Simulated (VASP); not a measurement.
## WS₂: band-structure run (part 1 of 2)

WS₂ (slab, 6 atoms in the cell), computed with Kohn-Sham DFT of a periodic cell, PBE with D3(BJ), VASP PAW PBE potentials, recommended, no spin polarisation (VASP 6.6.1).

The structure derives from an entry of the Crystallography Open Database.

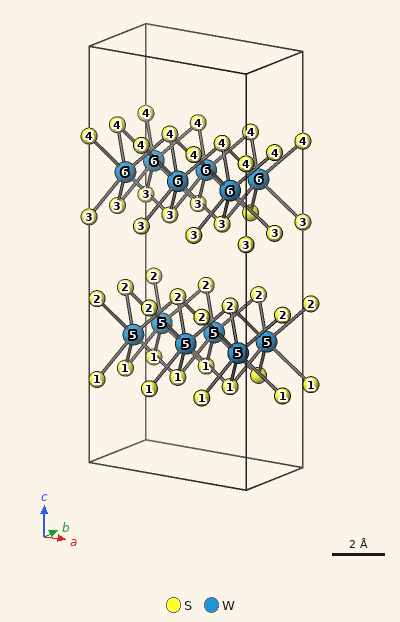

Fig. 1: The input geometry (ball-and-stick view of the 3 × 2 repeat of the cell, with the vacuum cut short, seen slightly off an axis; bonded neighbours outside the cell are drawn too; atoms are numbered from 1 in the order of the input).

INCAR
```
SYSTEM = WS2
PREC = Accurate
ENCUT = 520
EDIFF = 1E-7
ISMEAR = 0
SIGMA = 0.03
LREAL = .False.
LASPH = .True.
NELM = 80
ALGO = Normal
ISIF = 2
LWAVE = .False.
LCHARG = .False.
LMAXMIX = 4
LDIPOL = .True.
IDIPOL = 3
DIPOL = 0.5 0.5 0.500
GGA = PE
IVDW = 12
NBANDS = 35
LVHAR = .True.
LVACPOTAV = .True.
KPAR = 4
```

KPOINTS
```
regular mesh
0
Gamma
  12 12 1
  0 0 0
```

KPOINTS_OPT
```
explicit points
67
Reciprocal
 0.0000000000  0.0000000000  0.0000000000 1
 0.0357142900  0.0000000000  0.0000000000 1
 0.0714285700  0.0000000000  0.0000000000 1
 0.1071428600  0.0000000000  0.0000000000 1
 0.1428571400  0.0000000000  0.0000000000 1
 0.1785714300  0.0000000000  0.0000000000 1
 0.2142857100  0.0000000000  0.0000000000 1
 0.2500000000  0.0000000000  0.0000000000 1
 0.2857142900  0.0000000000  0.0000000000 1
 0.3214285700  0.0000000000  0.0000000000 1
 0.3571428600  0.0000000000  0.0000000000 1
 0.3928571400  0.0000000000  0.0000000000 1
 0.4285714300  0.0000000000  0.0000000000 1
 0.4642857100  0.0000000000  0.0000000000 1
 0.5000000000  0.0000000000  0.0000000000 1
 0.4791666700  0.0416666700  0.0000000000 1
 0.4583333300  0.0833333300  0.0000000000 1
 0.4375000000  0.1250000000  0.0000000000 1
 0.4166666700  0.1666666700  0.0000000000 1
 0.3958333300  0.2083333300  0.0000000000 1
 0.3750000000  0.2500000000  0.0000000000 1
 0.3541666700  0.2916666700  0.0000000000 1
 0.3333333300  0.3333333300  0.0000000000 1
 0.3137254900  0.3137254900  0.0000000000 1
 0.2941176500  0.2941176500  0.0000000000 1
 0.2745098000  0.2745098000  0.0000000000 1
 0.2549019600  0.2549019600  0.0000000000 1
 0.2352941200  0.2352941200  0.0000000000 1
 0.2156862700  0.2156862700  0.0000000000 1
 0.1960784300  0.1960784300  0.0000000000 1
 0.1764705900  0.1764705900  0.0000000000 1
 0.1568627500  0.1568627500  0.0000000000 1
 0.1372549000  0.1372549000  0.0000000000 1
 0.1176470600  0.1176470600  0.0000000000 1
 0.0980392200  0.0980392200  0.0000000000 1
 0.0784313700  0.0784313700  0.0000000000 1
 0.0588235300  0.0588235300  0.0000000000 1
 0.0392156900  0.0392156900  0.0000000000 1
 0.0196078400  0.0196078400  0.0000000000 1
 0.0000000000  0.0000000000  0.0000000000 1
 0.0000000000  0.0000000000  0.0000000000 1
 0.0060313400 -0.0030156700  0.0000000000 1
-0.0060313400  0.0030156700  0.0000000000 1
 0.0175914000 -0.0087957000  0.0000000000 1
-0.0175914000  0.0087957000  0.0000000000 1
 0.0000000000  0.0052232900  0.0000000000 1
-0.0000000000 -0.0052232900  0.0000000000 1
 0.0000000000  0.0152346000  0.0000000000 1
-0.0000000000 -0.0152346000  0.0000000000 1
 0.5000000000  0.0000000000  0.0000000000 1
 0.5060313400 -0.0030156700  0.0000000000 1
 0.4939686600  0.0030156700  0.0000000000 1
 0.5175914000 -0.0087957000  0.0000000000 1
 0.4824086000  0.0087957000  0.0000000000 1
 0.5000000000  0.0052232900  0.0000000000 1
 0.5000000000 -0.0052232900  0.0000000000 1
 0.5000000000  0.0152346000  0.0000000000 1
 0.5000000000 -0.0152346000  0.0000000000 1
 0.3333333300  0.3333333300  0.0000000000 1
 0.3393646700  0.3303176600  0.0000000000 1
 0.3273019900  0.3363490000  0.0000000000 1
 0.3509247300  0.3245376300  0.0000000000 1
 0.3157419300  0.3421290300  0.0000000000 1
 0.3333333300  0.3385566200  0.0000000000 1
 0.3333333300  0.3281100400  0.0000000000 1
 0.3333333300  0.3485679300  0.0000000000 1
 0.3333333300  0.3180987300  0.0000000000 1
```

POSCAR
```
WS2                                     
1.0
    3.1584466713      0.0000000000      0.0000000000
   -1.5792233356      2.7352950587      0.0000000000
    0.0000000000      0.0000000000     27.2936903300
  S               W             
     4     2
Direct
     0.3333333300000021    0.6666666699999979    0.3313427264445536
     0.3333333300000021    0.6666666699999979    0.4467274413079707
     0.0000000000000000    0.0000000000000000    0.5537217680061985
     0.0000000000000000    0.0000000000000000    0.6691084077276059
     0.6666666699999979    0.3333333300000021    0.3891062035520960
     0.3333333300000021    0.6666666699999979    0.6113709329615773
```

Run on 4 threads of Intel Xeon @ 2.90GHz (Ice Lake), 64 GiB of memory available, shared host.

Launch command:
```bash
cat potpaw_PBE.64/S/POTCAR potpaw_PBE.64/W_sv/POTCAR > POTCAR
mpirun -np 4 vasp_std > vasp.out
```

OSZICAR
```
N       E                     dE             d eps       ncg     rms          rms(c)
DAV:   1     0.483220129697E+03    0.48322E+03   -0.27561E+04  1570   0.130E+03
DAV:   2    -0.147114537186E+02   -0.49793E+03   -0.48305E+03  1710   0.333E+02
DAV:   3    -0.489068085704E+02   -0.34195E+02   -0.33749E+02  1649   0.859E+01
DAV:   4    -0.499466585366E+02   -0.10398E+01   -0.10345E+01  1740   0.159E+01
DAV:   5    -0.499742344663E+02   -0.27576E-01   -0.27556E-01  1659   0.272E+00    0.382E+01
DAV:   6    -0.476318389313E+02    0.23424E+01   -0.84230E+00  1507   0.193E+01    0.165E+01
DAV:   7    -0.474272171779E+02    0.20462E+00   -0.28261E+00  1494   0.870E+00    0.649E+00
DAV:   8    -0.472604633691E+02    0.16675E+00   -0.44207E-01  1541   0.462E+00    0.204E+00
DAV:   9    -0.472632226960E+02   -0.27593E-02   -0.64259E-02  1616   0.128E+00    0.121E+00
DAV:  10    -0.472589125114E+02    0.43102E-02   -0.20592E-02  1585   0.946E-01    0.245E-01
[... 49 further cycles ...]
DAV:   1     0.112559247283E+05   -0.25918E+05      860
DAV:   2     0.637401115553E+04   -0.48819E+04      929
DAV:   3     0.608852737268E+04   -0.28548E+03      868
DAV:   4     0.608179733821E+04   -0.67300E+01      856
DAV:   5     0.608159395711E+04   -0.20338E+00      896
DAV:   6     0.608158555606E+04   -0.84010E-02      869
DAV:   7     0.608158510324E+04   -0.45282E-03      960
DAV:   8     0.608158508211E+04   -0.21131E-04      818
DAV:   9     0.608158508087E+04   -0.12382E-05      768
DAV:  10     0.608158508080E+04   -0.68605E-07      600
```

Parts of OUTCAR
```
SYSTEM = WS2
   PREC = Accurate
   ENCUT = 520
   EDIFF = 1E-7
   ISMEAR = 0
   LREAL = .False.
   LASPH = .True.
   NELM = 80
   ISIF = 2
   GGA = PE
   IVDW = 12
 IVDW          = 12
 VDW_S6        =  1.00000000  s6, scaling of the dipole-dipole dispersion
 VDW_S8        =  0.78750002  s8, scaling of the dipole-quadrupole dispersion
 VDW_A1        =  0.42890000  a1, scaling of the critical radii
 VDW_A2        =  4.44070005  a2, offset of the critical radii
 VDW_RADIUS    = 50.20216178  two-body interaction cutoff (in Angstroms)
 VDW_CNRADIUS  = 21.16708996  CN, coordination number cutoff (in Angstroms)

 ion  position               nearest neighbor table
   1  0.333  0.667  0.331-   5 2.41   5 2.41   5 2.41
   2  0.333  0.667  0.447-   5 2.41   5 2.41   5 2.41
   3  0.000  0.000  0.554-   6 2.41   6 2.41   6 2.41
   4  0.000  0.000  0.669-   6 2.41   6 2.41   6 2.41
   5  0.667  0.333  0.389-   2 2.41   2 2.41   2 2.41   1 2.41   1 2.41   1 2.41
   6  0.333  0.667  0.611-   3 2.41   3 2.41   3 2.41   4 2.41   4 2.41   4 2.41

  LATTYP: Found a hexagonal cell.
 ALAT       =     3.1584466713
 C/A-ratio  =     8.6414915845

  Lattice vectors:

 A1 = (   3.1584466713,   0.0000000000,   0.0000000000)
 A2 = (  -1.5792233356,   2.7352950587,   0.0000000000)
 A3 = (   0.0000000000,   0.0000000000,  27.2936903300)

Analysis of symmetry for initial positions (statically):
=====================================================================
 Subroutine PRICEL returns:
 Original cell was already a primitive cell.

 Routine SETGRP: Setting up the symmetry group for a
 hexagonal supercell.

 Subroutine GETGRP returns: Found  6 space group operations
 (whereof  6 operations were pure point group operations)
 out of a pool of 24 trial point group operations.

The static configuration has the point symmetry C_3v.

Analysis of symmetry for dynamics (positions and initial velocities):
=====================================================================
 Subroutine PRICEL returns:
 Original cell was already a primitive cell.

 Routine SETGRP: Setting up the symmetry group for a
 hexagonal supercell.

 Subroutine GETGRP returns: Found  6 space group operations
 (whereof  6 operations were pure point group operations)
 out of a pool of 24 trial point group operations.

The dynamic configuration has the point symmetry C_3v.

 Subroutine INISYM returns: Found  6 space group operations
 (whereof  6 operations are pure point group operations),
 and found     1 'primitive' translations

----------------------------------------------------------------------------------------

                                     Primitive cell

  volume of cell :     235.7979

  direct lattice vectors                    reciprocal lattice vectors
     3.158446671  0.000000000  0.000000000     0.316611330  0.182795636  0.000000000
    -1.579223336  2.735295059  0.000000000     0.000000000  0.365591272  0.000000000
     0.000000000  0.000000000 27.293690330     0.000000000  0.000000000  0.036638505

  length of vectors
     3.158446671  3.158446675 27.293690330     0.365591273  0.365591272  0.036638505

  position of ions in fractional coordinates (direct lattice)
     0.333333330  0.666666670  0.331342726
     0.333333330  0.666666670  0.446727441
     0.000000000  0.000000000  0.553721768
     0.000000000  0.000000000  0.669108408
     0.666666670  0.333333330  0.389106204
     0.333333330  0.666666670  0.611370933

  ion indices of the primitive-cell ions
   primitive index   ion index
                 1           1
                 2           2
                 3           3
                 4           4
                 5           5
                 6           6

----------------------------------------------------------------------------------------

 KPOINTS: regular mesh

Automatic generation of k-mesh.
 Grid dimensions read from file:
 generate k-points for:   12   12    1

 Generating k-lattice:

  Cartesian coordinates                     Fractional coordinates (reciprocal lattice)
     0.026384277  0.015232970  0.000000000     0.083333333  0.000000000  0.000000000
     0.000000000  0.030465939  0.000000000     0.000000000  0.083333333  0.000000000
     0.000000000  0.000000000  0.036638505     0.000000000  0.000000000  1.000000000

  Length of vectors
     0.030465939  0.030465939  0.036638505

  Shift w.r.t. Gamma in fractional coordinates (k-lattice)
     0.000000000  0.000000000  0.000000000

 Subroutine IBZKPT returns following result:
 ===========================================

 Found     19 irreducible k-points:

 Following reciprocal coordinates:
            Coordinates               Weight
  0.000000  0.000000  0.000000      1.000000
  0.083333  0.000000  0.000000      6.000000
  0.166667  0.000000  0.000000      6.000000
  0.250000 -0.000000  0.000000      6.000000
  0.333333 -0.000000  0.000000      6.000000
  0.416667 -0.000000  0.000000      6.000000
  0.500000 -0.000000  0.000000      3.000000
  0.083333  0.083333  0.000000      6.000000
  0.166667  0.083333  0.000000     12.000000
  0.250000  0.083333  0.000000     12.000000
  0.333333  0.083333  0.000000     12.000000
  0.416667  0.083333  0.000000     12.000000
  0.166667  0.166667  0.000000      6.000000
  0.250000  0.166667  0.000000     12.000000
  0.333333  0.166667  0.000000     12.000000
  0.416667  0.166667  0.000000      6.000000
  0.250000  0.250000  0.000000      6.000000
  0.333333  0.250000  0.000000     12.000000
  0.333333  0.333333  0.000000      2.000000
   k-points           NKPTS =     19   k-points in BZ     NKDIM =     19   number of bands    NBANDS=     35
   number of dos      NEDOS =    301   number of ions     NIONS =      6
   total plane-waves  NPLWV = 120960
   dimension x,y,z NGX =    24 NGY =   24 NGZ =  210
   dimension x,y,z NGXF=    48 NGYF=   48 NGZF=  420
   ions per type =               4   2
   NGX,Y,Z   is equivalent  to a cutoff of  12.63, 12.63, 12.79 a.u.
   NGXF,Y,Z  is equivalent  to a cutoff of  25.26, 25.26, 25.58 a.u.
 SYSTEM =  WS2
   PREC   = accura    normal or accurate (medium, high low for compatibility)
   ISTART =      0    job   : 0-new  1-cont  2-samecut
   ICHARG =      2    charge: 1-file 2-atom 10-const
   ISPIN  =      1    spin polarized calculation?
   LNONCOLLINEAR =      F non collinear calculations
   LSORBIT =      F    spin-orbit coupling
   LASPH  =      T    aspherical Exc in radial PAW
   ENCUT  =  520.0 eV  38.22 Ry    6.18 a.u.   5.87  5.87 50.75*2*pi/ulx,y,z
   NELM   =     80;   NELMIN=  2; NELMDL= -5     # of ELM steps
   EDIFF  = 0.1E-06   stopping-criterion for ELM
   LREAL  =      F    real-space projection
   EDIFFG = 0.1E-05   stopping-criterion for IOM
   NSW    =      0    number of steps for IOM
   IBRION =     -1    ionic relax: 0-MD 1-quasi-New 2-CG
   NFREE  =      0    steps in history (QN), initial steepest desc. (CG)
   ISIF   =      2    stress and relaxation
   ISYM   =      2    0-nonsym 1-usesym 2-fastsym
   POTIM  = 0.5000    time-step for ionic-motion
   TEBEG  =    0.0;   TEEND  =   0.0 temperature during run
   PSTRESS=    0.0 pullay stress
   NELECT =      52.0000    total number of electrons
   NUPDOWN=      -1.0000    fix difference up-down
   EMIN   =  10.00;   EMAX   =-10.00  energy-range for DOS
   EFERMI =   0.00;   METHOD = LEGACY
   ISMEAR =     0;   SIGMA  =   0.03  broadening in eV -4-tet -1-fermi 0-gaus
   EFERMI_NEDOS =   21; number of points for ismear=-14 and -15
   IALGO  =     38    algorithm
   IMIX   =      4    mixing-type and parameters
     AMIX     =   0.40;   BMIX     =  1.00
     AMIX_MAG =   1.60;   BMIX_MAG =  1.00
  volume/ion in A,a.u.               =      39.30       265.21
  Fermi-wavevector in a.u.,A,eV,Ry     =   0.989075  1.869081 13.310166  0.978270
  Thomas-Fermi vector in A             =   2.120648
   LORBIT       =      0    0 simple, 1 ext, 2 COOP (PROOUT), +10 PAW based schemes
   GGA     = PE    functional components
   LHFCALC =     F    Hartree Fock is set to
   AEXX    =    0.0000 exact exchange contribution
```

The PBE+D3(BJ) band structure behind this (6 atoms in its input) took 3.6 min of wall time on 4 MPI ranks of Intel Xeon Platinum 8375C (Ice Lake). The machine was shared with other jobs, which can slow a run.
